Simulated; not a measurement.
## How fast states decay through LiCNO

How good a tunnel barrier is LiCNO, and along which direction does it leak most?

Calculated with an electronic-structure code; PBE DFT, plane waves, PAW files, in the first sound run; inputs show where later runs differ.

### 1. Starting point

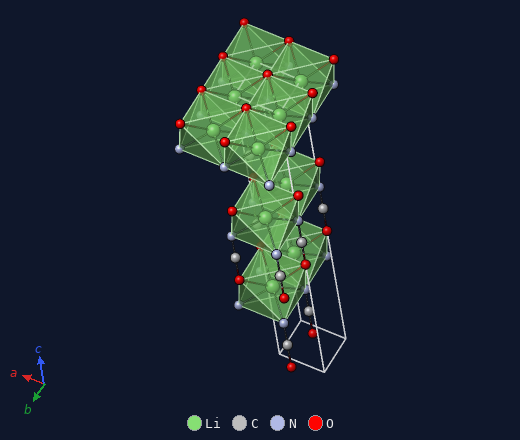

Start, viewed from a free direction; lithium green, carbon light grey, nitrogen light blue, oxygen red. 1×2×1 cells are drawn. This picture shows the conventional cell, with its axes. Some periodic images of atoms are drawn too.

### 2. The bulk crystal and its band edges

The energy window and the wavevectors of the next steps follow from the band edges, so these are searched first, off the mesh as well.

input.yaml

```yaml
crystal:
  lattice:
    - [1.6439881806, 0.9491570186, 4.7620539288]
    - [-1.6439881806, 0.9491570186, 4.7620539288]
    - [0.0, -1.8983140372, 4.7620539288]
  atoms:
    - { symbol: Li, position: [0.005259, 0.005259, 0.005259] }
    - { symbol: C, position: [0.497462, 0.497462, 0.497462] }
    - { symbol: "N", position: [0.41396, 0.41396, 0.41396] }
    - { symbol: O, position: [0.583319, 0.583319, 0.583319] }
kpoints:
  mp_grid: { grid: [8, 8, 8] }
  band_path: { path: [VBM, CBM], npoints: 30 }
scf:
  occupations: { method: fixed }
hamiltonian:
  xc: pbe
output:
  eigenvalues: true
```

Run with:

```bash
dft run input.yaml --threads 2 --pin off --max-ram 4096MiB --backend cpu --events-out ev --progress --plain --runs-dir out
```

Numbers of over 12 decimals in the logs are rounded to 6 here.

The program printed:

```text
basis.fft_grid_basis auto: the FFT boxes are laid along the combinations [[1, 0, -1], [0, 1, -1], [0, 0, 1]] of the cell's own vectors, 3.288, 3.288 and 5.126 Å long. The dense box has 24×24×36 points. Along the cell's own vectors, as sized, it would have 36×36×36, 2.25 times as many. Of the 6 symmetry operations that the crystal satisfies within crystal.symmetry.tolerance (time reversal apart; of a slab, those that  [...]
Engine: dft, aarch64-unknown-linux-gnu
Pseudopotentials: kind: paw
Pseudopotential: Li, paw, valence charge 3, recommended cutoff 420 eV (normal), Li.paw
Pseudopotential: C, paw, valence charge 4, recommended cutoff 420 eV (normal), C.paw
Pseudopotential: N, paw, valence charge 5, recommended cutoff 420 eV (normal), N.paw
Pseudopotential: O, paw, valence charge 6, recommended cutoff 420 eV (normal), O.paw
Functional definition: PBE
  parameter kappa = 0.804
  parameter beta = 0.066725
  exchange = pbe_x(kappa = kappa, mu = beta*pi^2/3)
  correlation = pbe_c(beta = beta)
Crystal: 4 atoms, lattice volume = 44.584 Å³
Basis set: ecut = 420 eV, 885 PW (Γ), FFT grids on a1−a3, a2−a3, a3
Bands: 13, of which v1, the nominal top of the filled ones, is band 9 counted from 1 (8 counted from 0)
Symmetry: 6 space group operations
Space group: R3m (ITA 160), of the structure as read, at distance tolerance 3.5e-5 Å
k-points: 65 of 512 (time reversal used)
Non-local potential: Li, projectors of the file, l = 0: 3, l = 1: 2, l = 2: 1
Non-local potential: C, projectors of the file, l = 0: 2, l = 1: 2, l = 2: 1
Non-local potential: N, projectors of the file, l = 0: 2, l = 1: 2, l = 2: 1
Non-local potential: O, projectors of the file, l = 0: 2, l = 1: 2, l = 2: 1
PAW form: soft (Blöchl's): semilocal exchange-correlation on the pseudo side does not see the compensation charge
PAW one-centre angular grid: Li, 110 points (default); XC on 64 Gauss nodes
PAW one-centre angular grid: C, 110 points (default); XC on 64 Gauss nodes
PAW one-centre angular grid: N, 110 points (default); XC on 64 Gauss nodes
PAW one-centre angular grid: O, 110 points (default); XC on 64 Gauss nodes
Initial density: superposition of atomic densities (neutral atoms: chi_scale 0, normalization atom), corrected by the library's trained network
Initial wavefunctions: pseudopotential atomic-orbital guess
Functional: x = pbe(κ = 0.804, μ = 0.219515), c = pbe(β = 0.066725)
SCF iter   1: F=—  HF=-1408.527650 eV  |F-HF|=—  |Δ(HF+E_count)|=         —  Δρ=2.83e-3  dr2=3.62e-3  ethr=1.77e-3  ⟨swp⟩=3.8  Hψ=4033  notcnv=0  defer=95
preconditioner: auto → none  [insulator: Δε(μ)=4.790 eV  Ē_g=15.421 eV  n_scr=8 (ndim 8)  ℏωp=22.2 eV  f_vac=0.015  ε∞_Penn≈3.1]
SCF iter   2: F=—  HF=-1408.529719 eV  |F-HF|=—  |Δ(HF+E_count)|=   2.07e-3  Δρ=2.65e-3  dr2=3.62e-3  ethr=2.01e-5  ⟨swp⟩=2.0  Hψ=1956  notcnv=0  defer=124
SCF iter   3: F=—  HF=-1408.529185 eV  |F-HF|=—  |Δ(HF+E_count)|=   5.34e-4  Δρ=7.34e-4  dr2=1.47e-4  ethr=2.01e-5  ⟨swp⟩=2.0  Hψ=1181  notcnv=0  defer=125
SCF iter   4: F=—  HF=-1408.529617 eV  |F-HF|=—  |Δ(HF+E_count)|=   4.32e-4  Δρ=2.16e-4  dr2=6.61e-6  ethr=8.17e-7  ⟨swp⟩=2.0  Hψ=1381  notcnv=0  defer=105
SCF iter   5: F=—  HF=-1408.529687 eV  |F-HF|=—  |Δ(HF+E_count)|=   6.99e-5  Δρ=8.64e-5  dr2=2.20e-6  ethr=3.67e-8  ⟨swp⟩=2.0  Hψ=1368  notcnv=0  defer=31
SCF iter   6: F=—  HF=-1408.529693 eV  |F-HF|=—  |Δ(HF+E_count)|=   5.57e-6  Δρ=3.40e-5  dr2=2.86e-7  ethr=1.22e-8  ⟨swp⟩=2.1  Hψ=1297  notcnv=0  defer=78
SCF iter   7: F=-1408.529694 eV  HF=-1408.529694 eV  |F-HF|=3.41e-8  |Δ(HF+E_count)|=   9.75e-7  Δρ=8.78e-6  dr2=1.20e-8  ethr=5.56e-10  ⟨swp⟩=5.1  Hψ=3367  notcnv=0
SCF 1 converged in 7 iterations: F = -1408.529694 eV  dr2 = 1.20e-8
  greatest PAW one-centre occupation: 1.000 electrons in one spin orbital (limit 2), on the Li atom at site 0 (counted from 0), in its partial waves of l = 0
NSCF: frozen V_eff on 32 k-points
NSCF: frozen V_eff on 32 k-points
[...]
SCF converged after 7 iterations
Free energy (F): -1408.529694 eV
Harris-Foulkes:  -1408.529694 eV  (|F-HF|=3.41e-8)
Internal energy: -1408.529694 eV  (E = F + TS)
E sigma→0 (E₀):  -1408.529694 eV
Fermi energy:    1.701530 eV
--- Per-component energies (eV) ---
  E_band       = -172.720566
  E_kinetic    = 415.217979
  E_local      = -993.907059  (includes V_loc(G=0)·N_el)
  E_nonlocal   = 89.931073
  E_hartree    = 315.804492
  E_xc         = -190.396161
  E_vxc        = -240.530674  (∫ρ·V_xc dr)
  E_paw        = -406.249873  (= ΣΔE_a)
  E_vpaw       = -75.042467  (= ΣTr[D̂ρ^β])
  E_aug_tail   = 0.002589  (compensation charges beyond the density's cutoff)
  E_ewald      = -638.932734
  E_smearing   = -0.000000  (= −TS)
  E_closure    = -0.000000  (closes the sum)
  Σ components = -1408.529694   (vs F -1408.529694, Δ=0.00e0)
--- Band table (eV; the first three rows and the last of 65) ---
  k-point 0: bands = [... 5 lower, -2.1514, -1.6541, 1.5484, 1.5484, 6.5136, 9.5747, 9.5747, 11.1407]
  k-point 1: bands = [... 5 lower, -2.1979, -1.6392, 1.2683, 1.4600, 7.0133, 9.2323, 9.5575, 11.6045]
  k-point 2: bands = [... 5 lower, -2.3073, -1.6249, 0.6911, 1.2547, 7.9928, 8.6334, 9.5171, 12.6454]
  k-point 64: bands = [... 5 lower, -2.2065, -2.2065, 1.7015, 1.7015, 6.8731, 9.3914, 9.3914, 11.7333]
```

Run time: 12 s. Hardware: 2 threads of Arm Neoverse N1, shared host; peak memory 0.31 GiB.

The column dr2 measures how far the density is from self-consistency, as an energy; F and HF (Harris–Foulkes) agree once it is small.

Numbers from this step:

```yaml
free_energy: -1408.5297 eV
fermi_energy: 1.702 eV
gap_on_the_k_mesh: 4.812 eV
gap_on_path: 4.812 eV, by band count; negative where bands overlap
direct_gap_on_path: 4.965 eV
edge_places_on_path: 0, 0.6097 1/A along the path
```

Electronic bands along the path, in eV, zero at the Fermi level (highest filled level under fixed occupations); v1 is the highest filled band, c1 the lowest empty one:

```csv
point,v4,v3,v2,v1,c1,c2,c3
VBM,-3.92,-3.91,-0.02,0.00,5.19,7.68,7.69
CBM,-3.85,-3.36,-0.15,-0.15,4.81,7.87,7.87
```

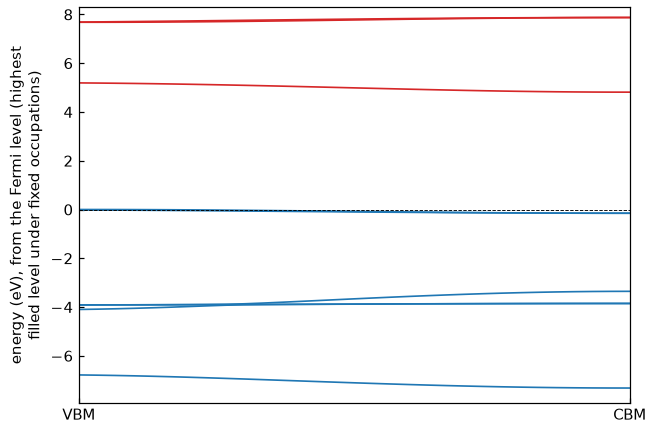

Electronic bands along the path; lines of filled and empty bands in two colours.

The searched edges give 4.81 eV, as on the mesh.

### 3. Decaying states in the gap, plane (001), k-mesh 8×8×8

This step: PBE DFT, plane waves, PAW files; complex bands by layer matching along the plane's normal.

The same crystal is laid in a cell whose first two vectors span the (001) plane (indices of the standard conventional cell, whose axes can be ordered otherwise than in the bulk input). At fixed energy and wavevector in the plane the solver finds all kz, real and complex. A few wavevectors are listed, (0, 0), (0.026, 0.026) and (0.5, 0) in units of the plane's reciprocal vectors; the slowest state needn't be among them.

input.yaml

```yaml
crystal:
  lattice:
    - [3.2879763612, 0.0, 0.0]
    - [1.6439881806, 2.8474710558, 0.0]
    - [-1.6439881806, 0.9491570186, 4.7620539288]
  atoms:
    - { symbol: Li, position: [0.989482, 0.005259, 0.984223] }
    - { symbol: C, position: [0.005076, 0.497462, 0.507614] }
    - { symbol: "N", position: [0.17208, 0.41396, 0.75812] }
    - { symbol: O, position: [0.833362, 0.583319, 0.250043] }
kpoints:
  mp_grid: { grid: [8, 8, 8] }
scf:
  occupations: { method: fixed }
hamiltonian:
  xc: pbe
output:
  eigenvalues: true
  transmission:
    leads: [[0, 0]]
    kpoints: [[0.0, 0.0], [0.026, 0.026], [0.5, 0.0]]
    e_range: [-1.0, 5.81]
    de: 0.11
```

The program printed:

```text
[...]
Crystal: 4 atoms, lattice volume = 44.584 Å³
Basis set: ecut = 420 eV, 885 PW (Γ)
Bands: 13, of which v1, the nominal top of the filled ones, is band 9 counted from 1 (8 counted from 0)
Symmetry: 6 space group operations
[...]
k-points: 65 of 512 (time reversal used)
[...]
SCF iter   1: F=—  HF=-1408.527656 eV  |F-HF|=—  |Δ(HF+E_count)|=         —  Δρ=2.84e-3  dr2=3.62e-3  ethr=1.77e-3  ⟨swp⟩=3.8  Hψ=4036  notcnv=0  defer=93
[...]
SCF iter   7: F=-1408.529695 eV  HF=-1408.529695 eV  |F-HF|=3.44e-8  |Δ(HF+E_count)|=   9.19e-7  Δρ=8.77e-6  dr2=1.20e-8  ethr=5.56e-10  ⟨swp⟩=5.1  Hψ=3349  notcnv=0
SCF 1 converged in 7 iterations: F = -1408.529695 eV  dr2 = 1.20e-8
[...]
transmission: 7 of 21 steps passed
transmission: 14 of 21 steps passed
transmission: 21 of 21 steps passed
SCF converged after 7 iterations
Free energy (F): -1408.529695 eV
[...]
Internal energy: -1408.529695 eV  (E = F + TS)
E sigma→0 (E₀):  -1408.529695 eV
Fermi energy:    1.701530 eV
[...]
--- Band table (eV; the first three rows and the last of 65) ---
  k-point 0: bands = [... 5 lower, -2.1514, -1.6541, 1.5484, 1.5484, 6.5136, 9.5747, 9.5747, 11.1407]
  k-point 1: bands = [... 5 lower, -2.1598, -1.7554, 1.5707, 1.5707, 6.5724, 9.5473, 9.5473, 11.1747]
  k-point 2: bands = [... 5 lower, -2.1793, -2.0097, 1.6246, 1.6246, 6.7059, 9.4829, 9.4829, 11.3125]
  k-point 64: bands = [... 5 lower, -3.0926, -1.7104, 0.3244, 0.5322, 7.6234, 8.5933, 11.1475, 13.0763]
--- Transmission ---
  basis      : 85 plane waves across, 7 finite elements along
  points     : 3, as listed
  energies   : 62 from -1.000000 to 5.710000 eV about the Fermi level, 0.110000 eV apart; the leads are filled to 2.406039 eV, and channels, transmission and decay are at 2.410000 eV
  crystal 0  : C1N1Li1O1, at the sites [0, 0], period 4.7621 Å: whole cells are its period
    offset         : up to 0.0000 Å between an atom of the period and one for which it stands
    channels       : 0.000000e0 a spin
    conductance    : none, the energies end too early or step too widely for 300 K: set another output.transmission.e_range or a lower de, or, where they end at an eighth of basis.ecutwfc, a higher one
    slowest decay  : 0.5514 /Å at (0.5000, 0.0000)
```

It took 21 s on 2 threads; peak memory 0.32 GiB; 21 s of CPU time.

Numbers from this step:

| Item | Value |
| --- | --- |
| level to which the leads are filled | 2.406 eV from the Fermi level |
| decay constant at the filling level, zone centre | 0.6003 Å⁻¹ |
| decay constant at the filling level, slowest listed point | 0.5514 Å⁻¹ |

K parallel (0, 0); values up to 1.5 1/Å, a degenerate pair printed once or twice; energies at which all values exceed this have no row. The Im kz of the slowest decaying states by energy, zero at the highest filled level on the SCF mesh:

```csv
energy (eV),decay 1 (Å⁻¹),decay 2 (Å⁻¹),decay 3 (Å⁻¹),decay 4 (Å⁻¹)
-1.000,0.578,0.665,-,-
-0.450,0.476,0.606,1.48,-
-0.010,0.621,1.44,-,-
0.540,0.576,0.631,1.39,-
0.980,0.633,0.681,1.35,-
1.530,0.628,0.755,1.30,-
1.970,0.617,0.793,1.25,-
2.520,0.595,0.822,1.20,-
2.960,0.569,0.837,1.15,1.49
3.510,0.520,0.845,1.08,1.44
3.950,0.461,0.845,1.02,1.40
4.500,0.321,0.836,0.943,1.35
5.050,0.818,0.843,1.29,-
5.490,0.418,0.723,0.795,1.25
```

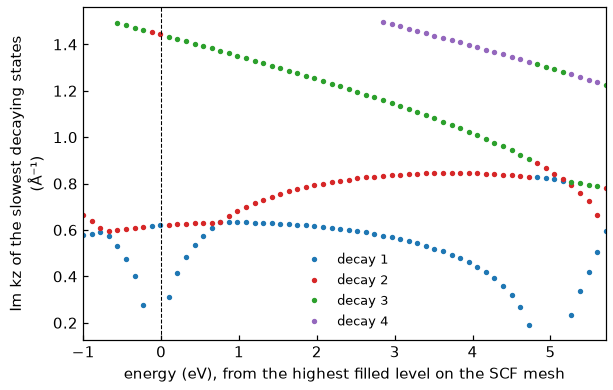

Im kz of the slowest decaying states, plotted against energy.

K parallel (0.026, 0.026); values up to 1.5 1/Å, a degenerate pair printed once or twice; energies at which all values exceed this have no row. Im kz of the slowest decaying states against energy, zero at the highest filled level on the SCF mesh:

```csv
energy (eV),decay 1 (Å⁻¹),decay 2 (Å⁻¹),decay 3 (Å⁻¹),decay 4 (Å⁻¹)
-1.000,0.580,0.650,0.657,-
-0.450,0.460,0.468,0.605,1.49
-0.010,0.0115,0.620,1.45,-
0.540,0.569,0.570,0.631,1.40
0.980,0.633,0.673,0.674,1.36
1.530,0.628,0.745,0.747,1.30
1.970,0.618,0.782,0.784,1.26
2.520,0.596,0.810,0.812,1.20
2.960,0.570,0.823,0.826,1.15
3.510,0.523,0.830,0.833,1.09
3.950,0.464,0.829,0.831,1.03
4.500,0.330,0.818,0.821,0.948
5.050,0.799,0.800,0.849,1.31
5.490,0.399,0.735,0.772,0.775
```

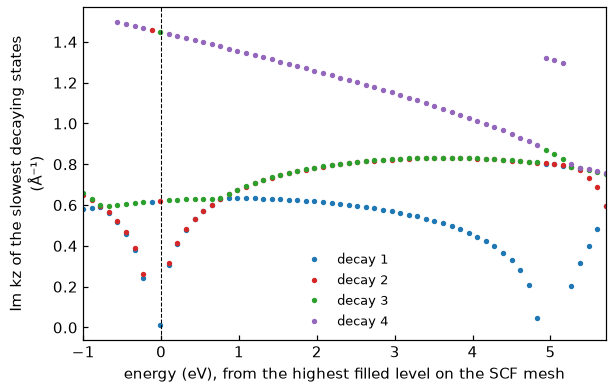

Im kz of the slowest decaying states, plotted against energy.

K parallel (0.5, 0); values up to 1.5 1/Å, a degenerate pair printed once or twice; energies at which all values exceed this have no row. Im kz of the slowest decaying states against energy, zero at the highest filled level on the SCF mesh:

```csv
energy (eV),decay 1 (Å⁻¹),decay 2 (Å⁻¹),decay 3 (Å⁻¹)
-1.000,0.293,0.435,-
-0.450,0.507,-,-
-0.010,0.246,0.542,-
0.540,0.411,0.570,-
0.980,0.474,0.584,-
1.530,0.519,0.592,-
1.970,0.540,0.592,-
2.520,0.553,0.585,-
2.960,0.554,0.574,-
3.510,0.546,0.552,1.46
3.950,0.526,0.532,1.42
4.500,0.481,0.505,1.37
5.050,0.409,0.465,1.32
5.490,0.297,0.421,1.27
```

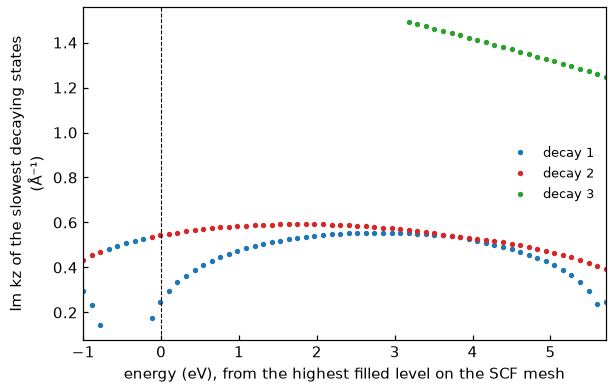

Im kz of the slowest decaying states, plotted against energy.

At the listed wavevectors the last open channel is at -0.01 eV and the next at +4.83 eV on the grid. At +2.41 eV, the grid energy nearest the filling level (the middle of the gap on the SCF mesh), the slowest state at the listed wavevectors decays with κ = 0.551 Å⁻¹, its amplitude falling by e over 1.8 Å. Through 1 nm of this crystal that state's transmission falls by exp(−2 × 0.551 Å⁻¹ × 10 Å) = 1.6e-5.

### 4. Decay over the two-dimensional zone, plane (001), k-mesh 8×8×8

The listed points could miss the slowest state, so one energy near mid-gap is solved on a mesh of 20×20.

input.yaml: that of step 3 with these lines changed.

```diff
@@ -18,6 +18,2 @@
   eigenvalues: true
-  transmission:
-    leads: [[0, 0]]
-    kpoints: [[0.0, 0.0], [0.026, 0.026], [0.5, 0.0]]
-    e_range: [-1.0, 5.81]
-    de: 0.11
+  transmission: { leads: [[0, 0]], kmesh: [20, 20], e_range: [2.41, 2.42], de: 0.05 }
```

The program printed:

```text
[...]
Crystal: 4 atoms, lattice volume = 44.584 Å³
Basis set: ecut = 420 eV, 885 PW (Γ)
Bands: 13, of which v1, the nominal top of the filled ones, is band 9 counted from 1 (8 counted from 0)
Symmetry: 6 space group operations
[...]
k-points: 65 of 512 (time reversal used)
[...]
SCF iter   1: F=—  HF=-1408.527656 eV  |F-HF|=—  |Δ(HF+E_count)|=         —  Δρ=2.84e-3  dr2=3.62e-3  ethr=1.77e-3  ⟨swp⟩=3.8  Hψ=4036  notcnv=0  defer=93
[...]
SCF iter   7: F=-1408.529695 eV  HF=-1408.529695 eV  |F-HF|=3.44e-8  |Δ(HF+E_count)|=   9.19e-7  Δρ=8.77e-6  dr2=1.20e-8  ethr=5.56e-10  ⟨swp⟩=5.1  Hψ=3349  notcnv=0
SCF 1 converged in 7 iterations: F = -1408.529695 eV  dr2 = 1.20e-8
[...]
transmission: 48 of 264 steps passed
transmission: 72 of 264 steps passed
[...]
transmission: 264 of 264 steps passed
SCF converged after 7 iterations
Free energy (F): -1408.529695 eV
[...]
Internal energy: -1408.529695 eV  (E = F + TS)
E sigma→0 (E₀):  -1408.529695 eV
Fermi energy:    1.701530 eV
[...]
--- Band table (eV; the first three rows and the last of 65) ---
  k-point 0: bands = [... 5 lower, -2.1514, -1.6541, 1.5484, 1.5484, 6.5136, 9.5747, 9.5747, 11.1407]
  k-point 1: bands = [... 5 lower, -2.1598, -1.7554, 1.5707, 1.5707, 6.5724, 9.5473, 9.5473, 11.1747]
  k-point 2: bands = [... 5 lower, -2.1793, -2.0097, 1.6246, 1.6246, 6.7059, 9.4829, 9.4829, 11.3125]
  k-point 64: bands = [... 5 lower, -3.0926, -1.7104, 0.3244, 0.5322, 7.6234, 8.5933, 11.1475, 13.0763]
--- Transmission ---
  basis      : 85 plane waves across, 6 finite elements along
  points     : 44, standing for a mesh of 20 x 20
  energies   : 1 from 2.410000 to 2.410000 eV about the Fermi level; the leads are filled to 2.406039 eV, and channels, transmission and decay are at 2.410000 eV
  crystal 0  : C1N1Li1O1, at the sites [0, 0], period 4.7621 Å: whole cells are its period
[...]
channels       : 0.000000e0 a spin
    conductance    : none, crystal 0 has no channel at the energies, or these end too early or step too widely for 300 K: set another output.transmission.e_range or a lower de, or, where they end at an eighth of basis.ecutwfc, a higher one
    slowest decay  : 0.5514 /Å at (0.5000, 0.0000)
```

Run time: 13 s. Hardware: 2 threads; peak memory 0.32 GiB; 19 s of CPU time.

Numbers from this step:

* least decay constant on the mesh: 0.5514 Å⁻¹

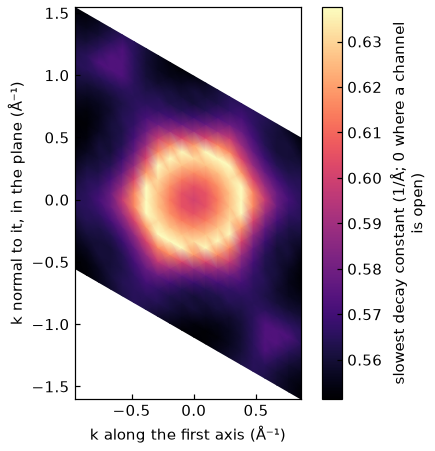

Slowest decay constant (1/Å; 0 where a channel is open) over k1 and k2. At 2.4100 eV from the Fermi level.

The least value on the mesh is 0.551 Å⁻¹ at +2.41 eV. At that energy the listed points give about 0.551 Å⁻¹ by interpolation, so the mesh holds no clearly slower state.

[end of part 1 of 3]

[Logs are printed without paths, hosts, clocks, repeated set-up lines and the standing remarks that a program may print on its own settings, such as how far it seeks lower states.]

[Hosts, paths, dates, database ids (printed as entryN), source tags and the programs' standing remarks are cut or masked in the printed files.]
